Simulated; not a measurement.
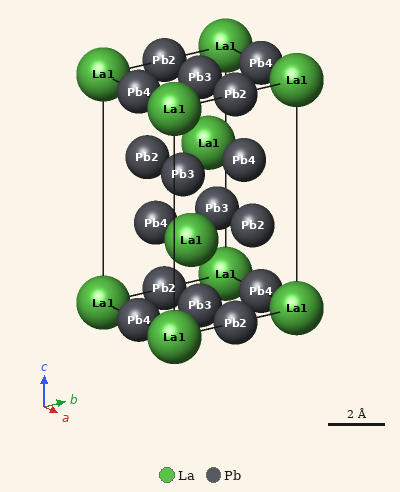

The structure (spheres-only view of the cell 3 times as large as that of the calculation, set on its symmetry axes, seen slightly off an axis; atoms are numbered from 1 in the order of the input). An atom can appear more than once, as a periodic image.

# Field-gradient calculation of LaPb3

- system: LaPb3 (4 atoms in the cell)
- method: DFT, PBEsol, PAW with the program's default frozen-core files, scalar-relativistic, no spin polarisation

The structure derives from an entry of the Crystallography Open Database. It belongs to a series of runs on one base structure; here: equal xy, yz and zx shear strains of -2 %, PAW files. Figures and captions count atoms from 1; the log counts them from 0 in places.

### Input file
```yaml
crystal:
  lattice:
    - [4.906, -0.04906, -0.04906]
    - [-0.04906, 4.906, -0.04906]
    - [-0.04906, -0.04906, 4.906]
  atoms:
    - { symbol: La, position: [0.0, 0.0, 0.0] }
    - { symbol: Pb, position: [0.0, 0.5, 0.5] }
    - { symbol: Pb, position: [0.5, 0.0, 0.5] }
    - { symbol: Pb, position: [0.5, 0.5, 0.0] }
kpoints:
  mp_grid: { grid: [7, 7, 7] }
scf:
  occupations: { method: fermi_dirac, width: 0.05 }
hamiltonian:
  xc: pbesol
  pseudopotentials: { kind: paw }
output:
  forces: true
  stress: true
  eigenvalues: true
  efg: { contact_densities: true }
  write_density: true
  write_potential: true
  elf: true
  volumetric_format: npy
```

Command:
```bash
dft run input.yaml --threads 1 --pin off --max-ram 4096MiB --backend cpu --events-out ev --progress --plain --runs-dir out
```

### What the program printed
```
La, Pb: output.efg is read without spin–orbit coupling, which moves field gradients at and beside such atoms by some per cent and up to a factor of two; PAW files take it under magnetization.noncollinear and magnetization.spin_orbit
Engine: dft, aarch64-unknown-linux-gnu
Pseudopotentials: kind: paw
Pseudopotential: La, paw, valence charge 11, recommended cutoff 420 eV (normal), La.paw
Pseudopotential: Pb, paw, valence charge 14, recommended cutoff 420 eV (normal), Pb.paw
Functional definition: PBEsol
  exchange = pbesol_x
  correlation = pbesol_c
Crystal: 4 atoms, lattice volume = 118.046 Å³
Basis set: ecut = 420 eV, 2307 PW (Γ), exchange–correlation on 72×72×72 points (8 copies of the dense FFT grid, shifted against one another)
Bands: 32, of which v1, the nominal top of the filled ones, is band 27 counted from 1 (26 counted from 0)
Symmetry: 12 space group operations
Space group: R-3m (ITA 166), of the structure as read, at distance tolerance 4.9e-5 Å
k-points: 44 of 343
Non-local potential: La, projectors of the file, l = 0: 3, l = 1: 2, l = 2: 2, l = 3: 3
Non-local potential: Pb, projectors of the file, l = 0: 2, l = 1: 2, l = 2: 2, l = 3: 2
PAW form: soft (Blöchl's): semilocal exchange-correlation on the pseudo side does not see the compensation charge
PAW frozen core: La, regenerated for the run's functional, and the local potential with it (the file was generated under x = pbe(κ = 0.804, μ = 0.2195149727645171), c = pbe(β = 0.06672455060314922))
PAW frozen core: Pb, regenerated for the run's functional, and the local potential with it (the file was generated under x = pbe(κ = 0.804, μ = 0.2195149727645171), c = pbe(β = 0.06672455060314922))
PAW one-centre angular grid: La, 590 points (default); XC on 64 Gauss nodes
PAW one-centre angular grid: Pb, 590 points (default); XC on 64 Gauss nodes
Initial density: superposition of atomic densities (neutral atoms: chi_scale 0, normalization atom), corrected by the library's trained network
Initial wavefunctions: pseudopotential atomic-orbital guess
Functional: x = pbesol(κ = 0.804, μ = 0.12345679012345678), c = pbesol(β = 0.046)
SCF iter   1: F=—  HF=-41428.068456 eV  |F-HF|=—  |Δ(HF+E_count)|=         —  Δρ=3.74e-3  dr2=4.30e-2  ethr=1.77e-3  ⟨swp⟩=6.0  Hψ=6013  notcnv=0
preconditioner: auto → Resta (q_TF=auto, 2.387 Å⁻¹)  ε∞=3.8  [insulator: Δε(μ)=0.128 eV  Ē_g=14.569 eV  σ=0.050 eV  W_gap=0.56  n_scr=26 (ndim 8)  ℏωp=24.4 eV  f_vac=0.000  D(μ)=1.07/eV (n_scr^D=0)  ε∞_Penn≈3.8]
SCF iter   2: F=—  HF=-41428.061132 eV  |F-HF|=—  |Δ(HF+E_count)|=   7.32e-3  Δρ=1.41e-3  dr2=3.20e-3  ethr=8.11e-5  ⟨swp⟩=3.2  Hψ=2658  notcnv=0  defer=4
SCF iter   3: F=—  HF=-41428.060379 eV  |F-HF|=—  |Δ(HF+E_count)|=   7.54e-4  Δρ=4.39e-4  dr2=3.41e-4  ethr=6.04e-6  ⟨swp⟩=2.6  Hψ=2780  notcnv=0  defer=4
SCF iter   4: F=—  HF=-41428.060297 eV  |F-HF|=—  |Δ(HF+E_count)|=   8.22e-5  Δρ=1.03e-4  dr2=1.50e-5  ethr=6.44e-7  ⟨swp⟩=2.2  Hψ=2214  notcnv=0  defer=4
SCF iter   5: F=—  HF=-41428.060300 eV  |F-HF|=—  |Δ(HF+E_count)|=   3.42e-6  Δρ=2.25e-5  dr2=6.56e-7  ethr=2.83e-8  ⟨swp⟩=2.2  Hψ=1938  notcnv=0  defer=4
SCF iter   6: F=-41428.060300 eV  HF=-41428.060300 eV  |F-HF|=1.84e-9  |Δ(HF+E_count)|=   2.56e-8  Δρ=3.04e-6  dr2=9.13e-9  ethr=1.89e-10  ⟨swp⟩=13.2  Hψ=11099  notcnv=0
SCF 1 converged in 6 iterations: F = -41428.060300 eV  dr2 = 9.13e-9
  greatest PAW one-centre occupation: 0.978 electrons in one spin orbital (limit 2), on the Pb atom at site 1 (counted from 0), in its partial waves of l = 2
```

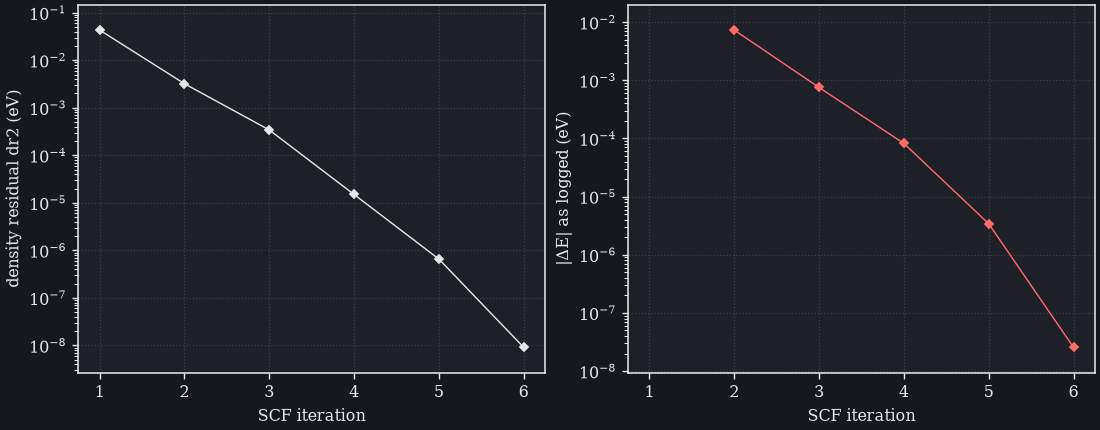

Convergence of the self-consistent field: density residual dr2 and size of the energy change against the SCF iteration. The residual falls at every step.

```
SCF converged after 6 iterations
Free energy (F): -41428.060300 eV
Harris-Foulkes:  -41428.060300 eV  (|F-HF|=1.84e-9)
Internal energy: -41428.048853 eV  (E = F + TS)
E sigma→0 (E₀):  -41428.054577 eV
Entropy (-TS):   -0.011447 eV (-2.862 meV/atom)
Fermi energy:    11.991938 eV
--- Per-component energies (eV) ---
  E_band       = -101.406706
  E_kinetic    = 1064.203214
  E_local      = -3310.701016  (includes V_loc(G=0)·N_el)
  E_nonlocal   = 1152.879322
  E_hartree    = 1309.461131
  E_xc         = -795.470335
  E_vxc        = -546.089719  (∫ρ·V_xc dr)
  E_paw        = -36101.414920  (= ΣΔE_a)
  E_vpaw       = -1080.622507  (= ΣTr[D̂ρ^β])
  E_aug_tail   = 0.000139  (compensation charges beyond the density's cutoff)
  E_ewald      = -4747.362250
  E_core_change = 0.355859  (= ΣΔE_core)
  E_smearing   = -0.011447  (= −TS)
  E_closure    = 0.000000  (closes the sum)
  Σ components = -41428.060300   (vs F -41428.060300, Δ=0.00e0)
--- Forces (eV/Å), atoms counted from 1 ---
  atom   1  La    -0.00000000    -0.00000000    -0.00000000
  atom   2  Pb     0.00000000    -0.00000000    -0.00000000
  atom   3  Pb     0.00000000     0.00000000     0.00000000
  atom   4  Pb     0.00000000     0.00000000     0.00000000
  max |Σ_I F_I| component: 1.36e-28 eV/Å
--- Stress (GPa, compression-positive) ---
       -0.766436       0.644588       0.644588
        0.644588      -0.766436       0.644588
        0.644588       0.644588      -0.766436
  P = ⅓ Tr σ = -0.7664 GPa (-7.664 kbar)
--- PAW observables at the nuclei: V_zz in 10²¹ V/m², potentials from the cell's mean, atoms counted from 1 ---
  atom   1  La V_zz =    -2.035666   η = 0.0000   by run symmetry: allowed
            electrostatic potential = -9878.587352 V   contact ρ = 2244016.013031 e/Å³
  atom   2  Pb V_zz =   +34.742767   η = 0.1904   by run symmetry: allowed
            electrostatic potential = -17483.185227 V   contact ρ = 16511566.967439 e/Å³
  atom   3  Pb V_zz =   +34.742767   η = 0.1904   by run symmetry: allowed
            electrostatic potential = -17483.185227 V   contact ρ = 16511566.967439 e/Å³
  atom   4  Pb V_zz =   +34.742767   η = 0.1904   by run symmetry: allowed
            electrostatic potential = -17483.185227 V   contact ρ = 16511566.967439 e/Å³
--- Band table (eV; the first three rows and the last of 44) ---
  k-point 0: bands = ["-20.9850", "-5.0159", "-5.0159", "-5.0074", "-4.9897", "-4.8493", "-4.8493", "-4.7702", "-4.7702", "-4.7496", "-4.7305", "-4.7240", "-4.7240", "-4.7016", "-4.7016", "-4.5752", "-4.5533", "-4.5533", "-4.5461", "0.8529", "5.1347", "5.1347", "9.5449", "9.5449", "9.7536", "12.6704", "12.8063", "12.8063", "13.4549", "13.4549", "13.6624", "13.6706"]
  k-point 1: bands = ["-20.9843", "-5.0300", "-5.0210", "-5.0127", "-5.0033", "-4.8775", "-4.8770", "-4.8649", "-4.8353", "-4.7678", "-4.7477", "-4.7014", "-4.6427", "-4.6074", "-4.6032", "-4.5831", "-4.5567", "-4.5538", "-4.5503", "1.0061", "4.7875", "5.1817", "9.5631", "9.6792", "9.9094", "11.9039", "12.4067", "12.4817", "13.5264", "13.6672", "13.6902", "13.7112"]
  k-point 2: bands = ["-20.9829", "-5.1198", "-5.0797", "-5.0653", "-4.9992", "-4.8849", "-4.8728", "-4.8708", "-4.8005", "-4.7773", "-4.7623", "-4.7012", "-4.6435", "-4.6418", "-4.6087", "-4.5892", "-4.5524", "-4.4430", "-4.4416", "1.4387", "3.9931", "5.2964", "9.5726", "9.6924", "10.5935", "10.9092", "12.0844", "12.1601", "13.5437", "13.6580", "13.7312", "13.7331"]
  k-point 43: bands = ["-20.9778", "-5.0141", "-4.9287", "-4.9153", "-4.8900", "-4.8866", "-4.8649", "-4.8604", "-4.8537", "-4.8369", "-4.7915", "-4.7424", "-4.7268", "-4.6736", "-4.6654", "-4.6260", "-4.5888", "-4.5677", "-4.5662", "3.3516", "3.5909", "3.8330", "7.8949", "9.2617", "9.3951", "9.5834", "13.5010", "13.5193", "13.5444", "13.6500", "13.6584", "13.6645"]
```

### File rho_z.tsv
```
# z_ang	rho[e/angstrom^3]
# format = dft-planar-average/11
# lattice	4.906000000	-0.049060000	-0.049060000
# lattice	-0.049060000	4.906000000	-0.049060000
# lattice	-0.049060000	-0.049060000	4.906000000
# sites	4
# site	57	0.000000000	0.000000000	0.000000000
# site	82	-0.049060000	2.428470000	2.428470000
# site	82	2.428470000	-0.049060000	2.428470000
# site	82	2.428470000	2.428470000	-0.049060000
0.000000	7.396430e-1
0.136291	7.125407e-1
0.272583	6.404194e-1
0.408874	5.430304e-1
0.545166	4.385275e-1
0.681457	3.406314e-1
0.817748	2.600849e-1
0.954040	2.030425e-1
1.090331	1.699354e-1
1.226623	1.584436e-1
1.362914	1.668268e-1
1.499205	1.957944e-1
1.635497	2.511387e-1
1.771788	3.417900e-1
1.908080	4.711120e-1
2.044371	6.293195e-1
2.180662	7.908809e-1
2.316954	9.162035e-1
2.453245	9.640976e-1
2.589537	9.162035e-1
2.725828	7.908809e-1
2.862120	6.293195e-1
2.998411	4.711120e-1
3.134702	3.417900e-1
3.270994	2.511387e-1
3.407285	1.957944e-1
3.543577	1.668268e-1
3.679868	1.584436e-1
3.816159	1.699354e-1
3.952451	2.030425e-1
4.088742	2.600849e-1
4.225034	3.406314e-1
4.361325	4.385275e-1
4.497616	5.430304e-1
4.633908	6.404194e-1
4.770199	7.125407e-1
```

### File v_z.tsv
```
# z_ang	v_es[eV]	v_tot[eV]
# format = dft-planar-average/11
# xc	pbesol
# density_cutoff_ev	1680
# datasets	La=:simpson_from_first_knot:soft:shift=-1232590	Pb=:simpson_from_first_knot:soft:shift=-1150160
# lattice	4.906000000	-0.049060000	-0.049060000
# lattice	-0.049060000	4.906000000	-0.049060000
# lattice	-0.049060000	-0.049060000	4.906000000
# sites	4
# site	57	0.000000000	0.000000000	0.000000000
# site	82	-0.049060000	2.428470000	2.428470000
# site	82	2.428470000	-0.049060000	2.428470000
# site	82	2.428470000	2.428470000	-0.049060000
0.000000	7.592180e-1	-1.123483e1
0.136291	8.343060e-1	-1.108192e1
0.272583	1.178439e0	-1.050714e1
0.408874	2.019039e0	-9.287308e0
0.545166	3.496274e0	-7.309753e0
0.681457	5.539879e0	-4.705649e0
0.817748	7.795470e0	-1.912756e0
0.954040	9.715184e0	4.539129e-1
1.090331	1.088030e1	1.935397e0
1.226623	1.134572e1	2.540196e0
1.362914	1.126487e1	2.389733e0
1.499205	1.035243e1	1.202636e0
1.635497	8.572521e0	-1.016424e0
1.771788	6.474020e0	-3.679340e0
1.908080	4.648630e0	-6.146209e0
2.044371	3.368491e0	-8.048912e0
2.180662	2.615657e0	-9.303683e0
2.316954	2.255578e0	-9.979221e0
2.453245	2.153298e0	-1.018715e1
2.589537	2.255578e0	-9.979221e0
2.725828	2.615657e0	-9.303683e0
2.862120	3.368491e0	-8.048912e0
2.998411	4.648630e0	-6.146209e0
3.134702	6.474020e0	-3.679340e0
3.270994	8.572521e0	-1.016424e0
3.407285	1.035243e1	1.202636e0
3.543577	1.126487e1	2.389733e0
3.679868	1.134572e1	2.540196e0
3.816159	1.088030e1	1.935397e0
3.952451	9.715184e0	4.539129e-1
4.088742	7.795470e0	-1.912756e0
4.225034	5.539879e0	-4.705649e0
4.361325	3.496274e0	-7.309753e0
4.497616	2.019039e0	-9.287308e0
4.633908	1.178439e0	-1.050714e1
4.770199	8.343060e-1	-1.108192e1
```

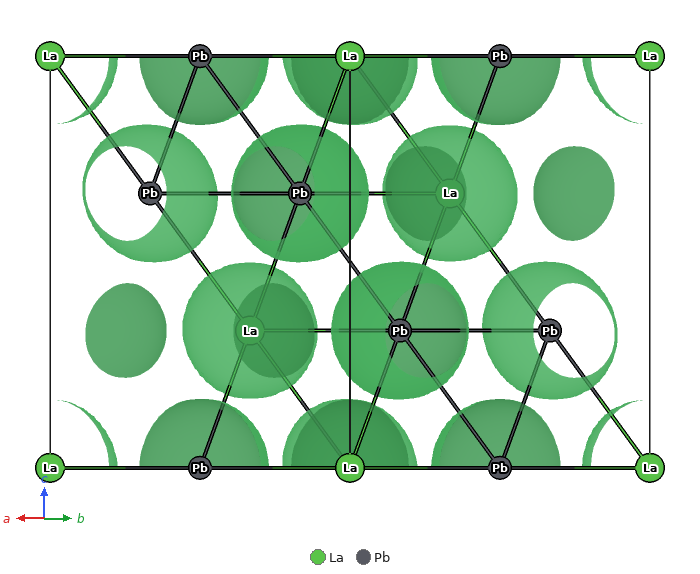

Isosurface of the valence pseudo-density at 0.2 e/Å³ (green), seen along [110]. Sticks mark near contacts. The outline is the cell set on symmetry axes. At this value the density breaks into separate islands; it holds about 85 % of the electrons treated as valence (semicore included). It is pinched off along the Pb–Pb (3.43 Å), La–Pb (3.43 Å), Pb–Pb (3.50 Å) and La–Pb (3.50 Å) contacts. On the grid the lowest density along these lines, outside the cores, is 0.14 e/Å³ (Pb–Pb, 3.43 Å), 0.14 e/Å³ (La–Pb, 3.43 Å), 0.13 e/Å³ (Pb–Pb, 3.50 Å) and 0.12 e/Å³ (La–Pb, 3.50 Å). Core electrons are frozen (PAW), so the fields are smoothed inside the atomic spheres.

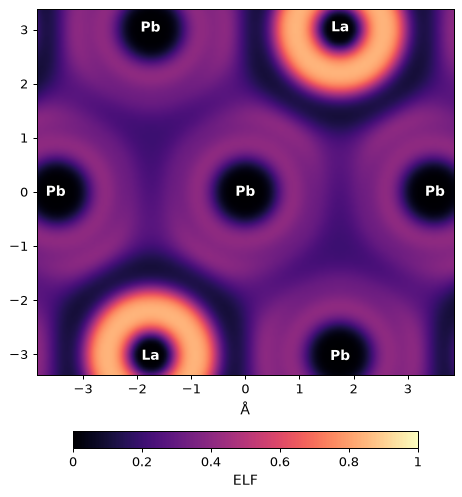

ELF on the (001) plane of the conventional cell. Atoms in the plane: La and Pb. Pb–Pb (3.50 Å): the ELF is about 0.25 at the midpoint; no shared electron pair. La–Pb (3.50 Å): the ELF is about 0.20 at the midpoint (a largely ionic contact). The strong features right at La lie inside the PAW spheres (semicore, d or f shells) and say nothing about bonding.

### Key numbers

| quantity | value |
| --- | --- |
| outcome | converged |
| space group (tolerance 0.01 Å) | R-3m (166) |
| electrons treated | 53 |
| free energy | −41428.0603 eV |
| Fermi energy | 11.992 eV |
| pressure | −0.77 GPa |
| field gradient V_zz (10²¹ V/m²) | La −2.04, Pb 34.74, Pb 34.74, Pb 34.74 |
| largest force (length of the vector) | under 0.001 eV/Å |
| hardware | 1 thread of Arm Neoverse V2, 112 GiB of memory available, shared host |
| wall time | 16 s |
| peak memory | 0.54 GiB |

The program warns: the field gradients leave out spin–orbit coupling. Spin–orbit coupling is left out, which matters for Pb.
